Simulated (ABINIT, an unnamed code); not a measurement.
# BaTe (Fm-3m): Bethe-Salpeter spectra with ABINIT, part 2 of 3

Wanted: excitons and ε₂ of BaTe (Fm-3m), with cost.

ABINIT 10.8.3.22 (patched build) and the unnamed code; PBE and many-body steps on it, plane waves. Known limits of the many-body steps: not at the basis limit; exchange with frozen shells missing; no spin-orbit coupling; coarse k mesh; bindings not settled in the k mesh.

So far. Step 5 (Excitons): The lowest state lies at 2.678 eV, 0.321 eV under the direct gap. Step 6 (Triplet (no exchange term)): The lowest triplet lies at 2.557 eV; without spin-orbit coupling triplets are dark, so no spectrum is read.

The database entry behind the starting cell differs from later determinations by our own check (about 0.2 % short), so it need not match the best structure at ambient conditions.

## (7) Beyond Tamm-Dancoff

Level of this step: Bethe-Salpeter equation on PBE with a scissors shift, plane waves, norm-conserving pseudopotentials (ABINIT).

The input, run.abi:

```
acell 3*1.0 Angstrom
rprim 
  -0.000000000000 3.493000000000 3.493000000000
  3.493000000000 -0.000000000000 3.493000000000
  3.493000000000 3.493000000000 -0.000000000000
ntypat 2
znucl 56 52
natom 2
typat 1 2
xred 
  0.000000000000 0.000000000000 0.000000000000
  0.500000000000 0.500000000000 0.500000000000
pp_dirpath "pseudos"
pseudos "Ba.upf, Te.upf"
ecut 34
ngkpt 2 2 2
nshiftk 1
shiftk 0 0 0
kptopt 1
chksymbreak 0
istwfk *1
occopt 1
irdwfk 1
optdriver 99
bs_calctype 1
mbpt_sciss 1.085 eV
bs_loband 11
nband 19
bs_exchange_term 1
bs_coulomb_term 11
bs_coupling 1
bs_algorithm 1
bs_freq_mesh 0 7 0.05 eV
zcut 0.15 eV
ecuteps 3.6
ecutwfn 17
inclvkb 2
irdscr 1
indata_prefix "in"
outdata_prefix "out"
tmpdata_prefix "tmp"
```

On the command line:

```
> abinit run.abi > log
```

Numbers of over 12 decimals in the logs are rounded to 6 here.

Log:

```text
.Version 10.8.3.22 of ABINIT. v10.8.2 released Aug 2026.

 Symmetries : space group Fm -3 m (#225); Bravais cF (face-center cubic)
[... echo of the input left out ...]
== DATASET  1 ==================================================================
-   mpi_nproc: 1, omp_nthreads: -1 (-1 if OMP is not activated)

--- !DatasetInfo
iteration_state: {dtset: 1, }
dimensions: {natom: 2, nkpt: 3, mband: 19, nsppol: 1, nspinor: 1, nspden: 1, mpw: 1964, }
cutoff_energies: {ecut:  17.0, pawecutdg:  -1.0, }
electrons: {nelect:   2.60000000E+01, charge:   0.00000000E+00, occopt:   1.00000000E+00, tsmear:   1.00000000E-02, }

 Exciton: Calculation of dielectric properties by solving the Bethe-Salpeter equation
 in frequency domain and reciprocal space on a transitions basis set.
 Based on a program developed by L. Reining, V. Olevano, F. Sottile,
 S. Albrecht, and G. Onida. Incorporated in ABINIT by M. Giantomassi.

.Using double precision arithmetic ; gwpc =  8

[... cell and pseudopotentials left out ...]
--------------------------------------------------------------------------------

 ==== K-mesh for the wavefunctions ====
 Number of points in the irreducible wedge :     3
[... list of points left out ...]
 Together with 48 symmetry operations and time-reversal symmetry
 yields     8 points in the full Brillouin Zone.

 ==== Q-mesh for the screening function ====
 Number of points in the irreducible wedge :     3
[... list of points left out ...]
 Together with 48 symmetry operations and time-reversal symmetry
 yields     8 points in the full Brillouin Zone.

 vcoul_init : cutoff-mode = AUXILIARY_FUNCTION
 q-points for optical limit:   1
     1)      0.000010    0.000020    0.000030
 setmesh: FFT mesh size selected  =    25x   25x   25
[...]
q = (  0.000000  1.213073  0.000000) [r.l.u.]
 q = (  0.000000  0.000000  1.213073) [r.l.u.]
 q = (  0.000000  1.050552  1.050552) [r.l.u.]
 q = (  1.050552  0.000000  1.050552) [r.l.u.]
 q = (  1.050552  1.050552  0.000000) [r.l.u.]
 Number of electrons calculated from density =   25.8915; Expected =   26.0000
 average of density, n =  0.045013
 r_s =    1.7439
 omega_plasma =   20.4655 [eV]

. Writing resonant excitonic Hamiltonian on file out_BSR; file size=   0.00 [Gb].
. Writing coupling excitonic Hamiltonian on file out_BSC; file size=   0.00 [Gb].
. Direct diagonalization of the full excitonic Hamiltonian, Matrix size= 288
. Using LAPACK sequential version to solve FHv = ev with H positive definite.
 First excitonic eigenvalue:    2.68 [eV].
 Last  excitonic eigenvalue:   10.03 [eV].

 GW  direct gap       3.00  0.00 [eV]
 EXC direct gap       2.68  0.00 [eV]
 EXC binding energy   0.32  0.00 [eV]

 Excitonic eigenvalues up to the GW energy gap [eV]
145 (  2.68  0.00)
146 (  2.68  0.00)
147 (  2.68  0.00)
148 (  2.73  0.00)
149 (  2.76  0.00)
150 (  2.76  0.00)

 Macroscopic dielectric function:
 omega [eV] <KS_RPA_nlf>  <GW_RPA_nlf>  <BSE>
   0.0000  13.2718   0.0000   9.9019   0.0000   9.8168   0.0000
   0.0500  13.2764   0.0282   9.9034   0.0088   9.8186   0.0107
   0.1000  13.2902   0.0565   9.9078   0.0177   9.8239   0.0214
[...]
0.4000  13.5763   0.2418   9.9965   0.0725   9.9315   0.0883
   0.4500  13.6608   0.2774  10.0220   0.0821   9.9627   0.1003

 Writing KS-RPA macroscopic dielectric function without local fields to file: out_RPA_NLF_MDF
 Writing GW-RPA macroscopic dielectric function without local fields to file: out_GW_NLF_MDF
 Writing EXC Macroscopic dielectric function to file: out_EXC_MDF

== END DATASET(S) ==============================================================
================================================================================

 -outvars: echo values of variables after computation  --------
           etotal      0.0000000000E+00
            nband          19
             nkpt           3
          spgroup         225
 [... the other variables as echoed above ...]

 Calculation completed.
```

Hardware: 1 MPI rank of Arm Neoverse V2, shared host.

This step gave:

```
direct gap of the transition levels              : 2.999 eV
transitions in the window                        : 144
lowest state                                     : 2.68 eV
binding of the lowest state below the direct gap : 0.3193 eV
Coulomb term of one mesh cell                    : 0.4062 eV
```

The binding is 0.79 times the screened Coulomb term of one mesh cell (0.41 eV), so it is not shown settled.

The lowest state lies at 2.680 eV, 0.319 eV under the direct gap.

The ε₂ has structure finer than the step of the table below, so its rows give means over 0.5 eV, whole bins alone (the curve runs from 0 to 6.95 eV). Peaks (eV: height): BSE 2.75: 30.9, 3.70: 27.4, 4.45: 19.3, 5.85: 22.7; no electron-hole interaction 3.00: 32.4, 4.05: 29.8, 4.65: 18.8, 6.15: 22.3; Kohn-Sham, no shift 1.90: 32.0, 2.95: 29.8, 3.60: 18.6, 5.05: 22.3, 6.75: 7.94.

Mean over the three Cartesian directions of q; broadening 0.15 eV; transition window only. Limits: finite bands, cutoff and mesh; exchange with frozen shells missing; no spin-orbit coupling; coarse k mesh; exciton not shown settled in the k mesh. Table of ε₂ by photon energy; means over each step:

| photon energy (eV) | BSE | no electron-hole interaction | Kohn-Sham, no shift |
| --- | --- | --- | --- |
| 0.5 | 0.114 | 0.0931 | 0.326 |
| 1.0 | 0.273 | 0.215 | 1.01 |
| 1.5 | 0.583 | 0.424 | 5.29 |
| 2.0 | 1.60 | 0.939 | 19.6 |
| 2.5 | 12.7 | 3.66 | 6.32 |
| 3.0 | 12.8 | 20.3 | 19.2 |
| 3.5 | 13.5 | 6.11 | 13.0 |
| 4.0 | 11.7 | 19.1 | 4.21 |
| 4.5 | 12.5 | 12.8 | 5.35 |
| 5.0 | 2.94 | 5.76 | 19.3 |
| 5.5 | 8.26 | 4.05 | 8.60 |
| 6.0 | 13.7 | 18.2 | 3.58 |
| 6.5 | 3.57 | 10.8 | 4.31 |

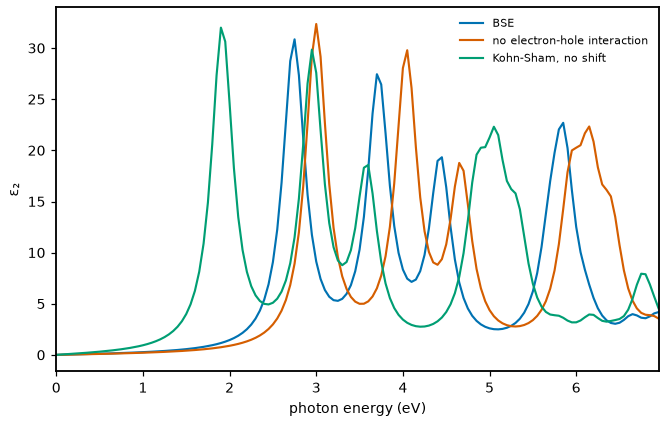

ε₂ against photon energy.

## (8) RPA with local fields (no direct term)

run.abi: that of step 7 with these lines changed.

```diff
@@ -29,6 +29,6 @@
 bs_exchange_term 1
-bs_coulomb_term 11
-bs_coupling 1
-bs_algorithm 1
-bs_freq_mesh 0 7 0.05 eV
+bs_coulomb_term 0
+bs_coupling 0
+bs_algorithm 2
+bs_freq_mesh 0 9 0.05 eV
 zcut 0.15 eV
@@ -38,2 +38,4 @@
 irdscr 1
+bs_haydock_niter 300
+bs_haydock_tol -0.02 0
 indata_prefix "in"
```

On the command line:

```
> abinit run.abi > log
```

Log:

```text
.Version 10.8.3.22 of ABINIT. v10.8.2 released Aug 2026.

 Symmetries : space group Fm -3 m (#225); Bravais cF (face-center cubic)
[... echo of the input left out ...]
== DATASET  1 ==================================================================
-   mpi_nproc: 1, omp_nthreads: -1 (-1 if OMP is not activated)

--- !DatasetInfo
iteration_state: {dtset: 1, }
dimensions: {natom: 2, nkpt: 3, mband: 19, nsppol: 1, nspinor: 1, nspden: 1, mpw: 1964, }
cutoff_energies: {ecut:  17.0, pawecutdg:  -1.0, }
[...]
0.0500  13.2764   0.0282   9.9034   0.0088   9.0097   0.0068
   0.1000  13.2902   0.0565   9.9078   0.0177   9.0131   0.0136
[...]
0.4000  13.5763   0.2418   9.9965   0.0725   9.0813   0.0556
   0.4500  13.6608   0.2774  10.0220   0.0821   9.1009   0.0630

== END DATASET(S) ==============================================================
================================================================================

 -outvars: echo values of variables after computation  --------
           etotal      0.0000000000E+00
            nband          19
             nkpt           3
          spgroup         225
 [... the other variables as echoed above ...]

 Calculation completed.
```

This step gave:

```
direct gap of the transition levels : 2.999 eV
transitions in the window           : 144
```

## (9) Dielectric constant by perturbation theory

This step: unnamed code; DFT, PBE, linear response to an electric field, plane waves, PAW.

The response to a uniform field gives ε∞, a yardstick for the screening that GW builds on its mesh.

The input, input.yaml:

```yaml
crystal:
  lattice:
    - [0.0, 3.493, 3.493]
    - [3.493, 0.0, 3.493]
    - [3.493, 3.493, 0.0]
  atoms:
    - { symbol: Ba, position: [0.0, 0.0, 0.0] }
    - { symbol: Te, position: [0.5, 0.5, 0.5] }
kpoints:
  mp_grid: { grid: [6, 6, 6] }
hamiltonian:
  xc: pbe
scf:
  occupations: { method: fixed }
dielectric: {}
```

On the command line:

```
> dft run input.yaml --threads 1 --pin off --max-ram 1382MiB --backend cpu --events-out ev --progress --plain --runs-dir out
```

Log:

```text
Engine: dft, aarch64-unknown-linux-gnu
Pseudopotentials: kind: paw
Pseudopotential: Ba, paw, valence charge 10, recommended cutoff 420 eV (normal), Ba.paw
Pseudopotential: Te, paw, valence charge 16, recommended cutoff 420 eV (normal), Te.paw
Functional definition: PBE
  parameter kappa = 0.804
  parameter beta = 0.066725
  exchange = pbe_x(kappa = kappa, mu = beta*pi^2/3)
  correlation = pbe_c(beta = beta)
[...]
site 0:
         2.57906   -0.00000    0.00000
         0.00000    2.57906    0.00000
        -0.00000    0.00000    2.57906
    site 1:
        -2.57906    0.00000   -0.00000
        -0.00000   -2.57906   -0.00000
         0.00000   -0.00000   -2.57906
  Z* charge neutrality: 3.899e-3 e pre-enforcement
  solved inside a basis spanned on kpoints, on 6×6×6 k-points, its susceptibility summed on 10×10×10: ε∞ is read to err by 1.9e-2, Z* by 2.0e-2 e (field_mesh: kpoints solves on kpoints); Z* is corrected for what the basis lacks
[key lines of the parts left out:]
SCF converged after 6 iterations
Free energy (F): -12933.128548 eV
Fermi energy:    6.451791 eV
```

Wall time 35 s (1 thread); peak memory 0.5 GiB.

The field response gives a mean ε∞ of 6.03, which the model screening below takes as its input.

## (10) Model screening

This step: ABINIT 10.8.3.22 (patched build); Bethe-Salpeter equation on PBE with a scissors shift, plane waves, norm-conserving pseudopotentials.

run.abi: that of step 8 with these lines changed.

```diff
@@ -29,3 +29,3 @@
 bs_exchange_term 1
-bs_coulomb_term 0
+bs_coulomb_term 21
 bs_coupling 0
@@ -37,3 +37,4 @@
 inclvkb 2
-irdscr 1
+mdf_epsinf 6.03
+irdden 1
 bs_haydock_niter 300
```

On the command line:

```
> abinit run.abi > log
```

Log:

```text
.Version 10.8.3.22 of ABINIT. v10.8.2 released Aug 2026.

 Symmetries : space group Fm -3 m (#225); Bravais cF (face-center cubic)
[... echo of the input left out ...]
== DATASET  1 ==================================================================
-   mpi_nproc: 1, omp_nthreads: -1 (-1 if OMP is not activated)

--- !DatasetInfo
iteration_state: {dtset: 1, }
dimensions: {natom: 2, nkpt: 3, mband: 19, nsppol: 1, nspinor: 1, nspden: 1, mpw: 1964, }
cutoff_energies: {ecut:  17.0, pawecutdg:  -1.0, }
[...]
0.0500  13.2764   0.0282   9.9034   0.0088  11.1402   0.0144
   0.1000  13.2902   0.0565   9.9078   0.0177  11.1473   0.0288
[...]
0.4000  13.5763   0.2418   9.9965   0.0725  11.2922   0.1197
   0.4500  13.6608   0.2774  10.0220   0.0821  11.3343   0.1362

== END DATASET(S) ==============================================================
================================================================================

 -outvars: echo values of variables after computation  --------
           etotal      0.0000000000E+00
            nband          19
             nkpt           3
          spgroup         225
 [... the other variables as echoed above ...]

 Calculation completed.
```

Hardware: 1 MPI rank.

Numbers from this step:

| Item | Value |
| --- | --- |
| direct gap of the transition levels | 2.999 eV |
| transitions in the window | 144 |
| Coulomb term of one mesh cell | 0.7700 eV |

## (11) Empty states on the mesh, 4×4×4 mesh, 27 bands

This step: DFT, PBE, plane waves, norm-conserving pseudopotentials.

The input, run.abi:

```
acell 3*1.0 Angstrom
rprim 
  -0.000000000000 3.493000000000 3.493000000000
  3.493000000000 -0.000000000000 3.493000000000
  3.493000000000 3.493000000000 -0.000000000000
ntypat 2
znucl 56 52
natom 2
typat 1 2
xred 
  0.000000000000 0.000000000000 0.000000000000
  0.500000000000 0.500000000000 0.500000000000
pp_dirpath "pseudos"
pseudos "Ba.upf, Te.upf"
ecut 34
ngkpt 4 4 4
nshiftk 1
shiftk 0.11 0.21 0.31
kptopt 3
chksymbreak 0
iscf -2
irdden 1
istwfk *1
nband 27
nbdbuf 4
tolwfr 1e-09
nstep 60
prtvol 0
indata_prefix "in"
outdata_prefix "out"
tmpdata_prefix "tmp"
```

On the command line:

```
> abinit run.abi > log
```

Log:

```text
.Version 10.8.3.22 of ABINIT. v10.8.2 released Aug 2026.

 Symmetries : space group Fm -3 m (#225); Bravais cF (face-center cubic)
[... echo of the input left out ...]
== DATASET  1 ==================================================================
-   mpi_nproc: 1, omp_nthreads: -1 (-1 if OMP is not activated)

--- !DatasetInfo
iteration_state: {dtset: 1, }
dimensions: {natom: 2, nkpt: 64, mband: 27, nsppol: 1, nspinor: 1, nspden: 1, mpw: 5485, }
cutoff_energies: {ecut:  34.0, pawecutdg:  -1.0, }
[...]
-0.31212   -0.21579    0.12597    0.13117    0.13240    0.24096    0.24505    0.24531
   0.24910    0.26742    0.27336    0.39375    0.55907    0.56334    0.58207    0.59386
   0.62093    0.62726    0.69210
 prteigrs : prtvol=0 or 1, do not print more k-points.

== END DATASET(S) ==============================================================
================================================================================

 -outvars: echo values of variables after computation  --------
            nband          27
             nkpt          64
          spgroup         225
 [... the other variables as echoed above ...]

 Calculation completed.
```

This step gave:

```yaml
gap: 1.631 eV
k_of_the_valence_top: 0.0275, 0.0525, 0.0775
k_of_the_conduction_bottom: 0.0275, -0.4475, -0.4225
least_direct_gap: 1.986 eV
k_points_computed: 64
lowest_point_of_the_top_converged_band_above_the_valence_top: 9.656 eV
```

On this mesh the gap is 1.631 eV.

## (12) Denser, shifted k mesh (4×4×4)

This step: Bethe-Salpeter equation on PBE with a scissors shift, plane waves, norm-conserving pseudopotentials.

run.abi: that of step 11 with these lines changed.

```diff
@@ -20,10 +20,23 @@
 chksymbreak 0
-iscf -2
+istwfk *1
+occopt 1
+irdwfk 1
+optdriver 99
+bs_calctype 1
+mbpt_sciss 1.085 eV
+bs_loband 11
+nband 19
+bs_exchange_term 1
+bs_coulomb_term 21
+bs_coupling 0
+bs_algorithm 2
+bs_freq_mesh 0 9 0.05 eV
+zcut 0.15 eV
+ecuteps 3
+ecutwfn 17
+inclvkb 2
+mdf_epsinf 6.03
 irdden 1
-istwfk *1
-nband 27
-nbdbuf 4
-tolwfr 1e-09
-nstep 60
-prtvol 0
+bs_haydock_niter 300
+bs_haydock_tol -0.02 0
 indata_prefix "in"
```

On the command line:

```
> abinit run.abi > log
```

Log:

```text
.Version 10.8.3.22 of ABINIT. v10.8.2 released Aug 2026.

 Symmetries : space group Fm -3 m (#225); Bravais cF (face-center cubic)
[... echo of the input left out ...]
== DATASET  1 ==================================================================
-   mpi_nproc: 1, omp_nthreads: -1 (-1 if OMP is not activated)

--- !DatasetInfo
iteration_state: {dtset: 1, }
dimensions: {natom: 2, nkpt: 64, mband: 19, nsppol: 1, nspinor: 1, nspden: 1, mpw: 1943, }
cutoff_energies: {ecut:  17.0, pawecutdg:  -1.0, }
[...]
0.0500   6.1932   0.0061   5.0759   0.0025   5.5174   0.0036
   0.1000   6.1962   0.0122   5.0772   0.0050   5.5192   0.0071
[...]
0.4000   6.2576   0.0507   5.1022   0.0203   5.5549   0.0291
   0.4500   6.2754   0.0576   5.1094   0.0230   5.5652   0.0329

== END DATASET(S) ==============================================================
================================================================================

 -outvars: echo values of variables after computation  --------
           etotal      0.0000000000E+00
            nband          19
             nkpt          64
          spgroup         225
 [... the other variables as echoed above ...]

 Calculation completed.
```

Numbers from this step:

| Item | Value |
| --- | --- |
| direct gap of the transition levels | 3.071 eV |
| transitions in the window | 1152 |
| Coulomb term of one mesh cell | 0.3850 eV |

## (13) Empty states on the mesh, 4×4×4 mesh, 27 bands

This step: DFT, PBE, plane waves, norm-conserving pseudopotentials.

run.abi: that of step 12 with these lines changed.

```diff
@@ -20,23 +20,10 @@
 chksymbreak 0
+iscf -2
+irdden 1
 istwfk *1
-occopt 1
-irdwfk 1
-optdriver 99
-bs_calctype 1
-mbpt_sciss 1.085 eV
-bs_loband 11
-nband 19
-bs_exchange_term 1
-bs_coulomb_term 21
-bs_coupling 0
-bs_algorithm 2
-bs_freq_mesh 0 9 0.05 eV
-zcut 0.15 eV
-ecuteps 3
-ecutwfn 17
-inclvkb 2
-mdf_epsinf 6.03
-irdden 1
-bs_haydock_niter 300
-bs_haydock_tol -0.02 0
+nband 27
+nbdbuf 4
+tolwfr 1e-09
+nstep 60
+prtvol 0
 indata_prefix "in"
```

On the command line:

```
> abinit run.abi > log
```

Log:

```text
.Version 10.8.3.22 of ABINIT. v10.8.2 released Aug 2026.

 Symmetries : space group Fm -3 m (#225); Bravais cF (face-center cubic)
[... echo of the input left out ...]
== DATASET  1 ==================================================================
-   mpi_nproc: 1, omp_nthreads: -1 (-1 if OMP is not activated)

--- !DatasetInfo
iteration_state: {dtset: 1, }
dimensions: {natom: 2, nkpt: 64, mband: 27, nsppol: 1, nspinor: 1, nspden: 1, mpw: 5485, }
cutoff_energies: {ecut:  34.0, pawecutdg:  -1.0, }
[...]
-0.31212   -0.21579    0.12597    0.13117    0.13240    0.24096    0.24505    0.24531
   0.24910    0.26742    0.27336    0.39375    0.55907    0.56334    0.58207    0.59386
   0.62093    0.62726    0.69210
 prteigrs : prtvol=0 or 1, do not print more k-points.

== END DATASET(S) ==============================================================
================================================================================

 -outvars: echo values of variables after computation  --------
            nband          27
             nkpt          64
          spgroup         225
 [... the other variables as echoed above ...]

 Calculation completed.
```

Numbers from this step:

* gap: 1.631 eV
* k of the valence top: 0.0275, 0.0525, 0.0775
* k of the conduction bottom: 0.0275, -0.4475, -0.4225
* least direct gap: 1.986 eV
* k points computed: 64
* lowest point of the top converged band, above the valence top: 9.656 eV

On this mesh the gap is 1.631 eV.

## (14) Denser, shifted k mesh (4×4×4)

This step: Bethe-Salpeter equation on PBE with a scissors shift, plane waves, norm-conserving pseudopotentials.

run.abi: that of step 13 with these lines changed.

```diff
@@ -20,10 +20,23 @@
 chksymbreak 0
-iscf -2
+istwfk *1
+occopt 1
+irdwfk 1
+optdriver 99
+bs_calctype 1
+mbpt_sciss 1.085 eV
+bs_loband 11
+nband 19
+bs_exchange_term 1
+bs_coulomb_term 21
+bs_coupling 0
+bs_algorithm 2
+bs_freq_mesh 0 9 0.05 eV
+zcut 0.15 eV
+ecuteps 3
+ecutwfn 17
+inclvkb 2
+mdf_epsinf 6.03
 irdden 1
-istwfk *1
-nband 27
-nbdbuf 4
-tolwfr 1e-09
-nstep 60
-prtvol 0
+bs_haydock_niter 300
+bs_haydock_tol -0.02 0
 indata_prefix "in"
```

On the command line:

```
> abinit run.abi > log
```

Log:

```text
.Version 10.8.3.22 of ABINIT. v10.8.2 released Aug 2026.

 Symmetries : space group Fm -3 m (#225); Bravais cF (face-center cubic)
[... echo of the input left out ...]
== DATASET  1 ==================================================================
-   mpi_nproc: 1, omp_nthreads: -1 (-1 if OMP is not activated)

--- !DatasetInfo
iteration_state: {dtset: 1, }
dimensions: {natom: 2, nkpt: 64, mband: 19, nsppol: 1, nspinor: 1, nspden: 1, mpw: 1943, }
cutoff_energies: {ecut:  17.0, pawecutdg:  -1.0, }
[...]
0.0500   6.1932   0.0061   5.0759   0.0025   5.5174   0.0036
   0.1000   6.1962   0.0122   5.0772   0.0050   5.5192   0.0071
[...]
0.4000   6.2576   0.0507   5.1022   0.0203   5.5549   0.0291
   0.4500   6.2754   0.0576   5.1094   0.0230   5.5652   0.0329

== END DATASET(S) ==============================================================
================================================================================

 -outvars: echo values of variables after computation  --------
           etotal      0.0000000000E+00
            nband          19
             nkpt          64
          spgroup         225
 [... the other variables as echoed above ...]

 Calculation completed.
```

Numbers from this step:

```
direct gap of the transition levels : 3.071 eV
transitions in the window           : 1152
Coulomb term of one mesh cell       : 0.3850 eV
```

(Continued in part 3 of 3.)

[Paths, hosts, dates, memory and timing lines, banners, echoed tables and standing remarks are left out of the program output.]

[Logs are printed without paths, hosts, clocks, repeated set-up lines and the standing remarks that a program may print on its own settings, such as how far it seeks lower states.]

[Runs of the session that timed out or met a known fault of the program may be left out.]

[Hosts, paths, dates, database ids (printed as entryN), source tags and the programs' standing remarks are cut or masked in the printed files.]

[G0W0 gaps are taken among the corrected bands and points alone; a level outside them can change the order at an edge.]

[Where the unnamed code stands beside ABINIT at settings called matched, ABINIT's density can come from a denser mesh and the files from another edition; pairs whose starting gaps differed by over 0.03 eV were left out, so agreement reads better than it is.]
